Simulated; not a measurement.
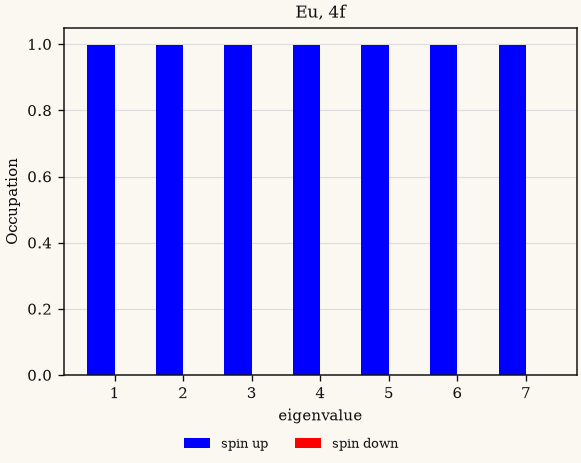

Eigenvalues of the local occupation matrix of the f shell (Löwdin-orthogonalised atomic projectors).

Structure: Eu3Mg, space group Fm-3m, 4 atoms in the cell, Eu3Mg type; a = 5.95 Å, b = 5.95 Å, c = 5.95 Å, α = 60.00°, β = 60.00°, γ = 60.00°.

Level of theory: DFT LDA+U, scalar-relativistic, plane waves, PAW, Ueff = 6 eV on Eu f, spin-polarised, 3×3×3 k mesh, 420 eV cutoff.

Q: How many states of the shell are filled, counting eigenvalues over 0.6?

A: Counting eigenvalues over 0.6 as filled, Eu has 7 filled f states (f⁷), 7 up and 0 down; the eigenvalues sum to 7.0.

The k mesh is coarse for this system. Spin-orbit coupling is left out, which matters for Eu. Open shells can settle in several states, and this one need not be the lowest.

Timing: the LDA+U single point behind this (4 atoms in its input) took 5.2 s of wall time on 4 threads of Intel Xeon Platinum 8488C (Sapphire Rapids), with a peak memory of 0.55 GiB. The host was shared, and the program was a development build.
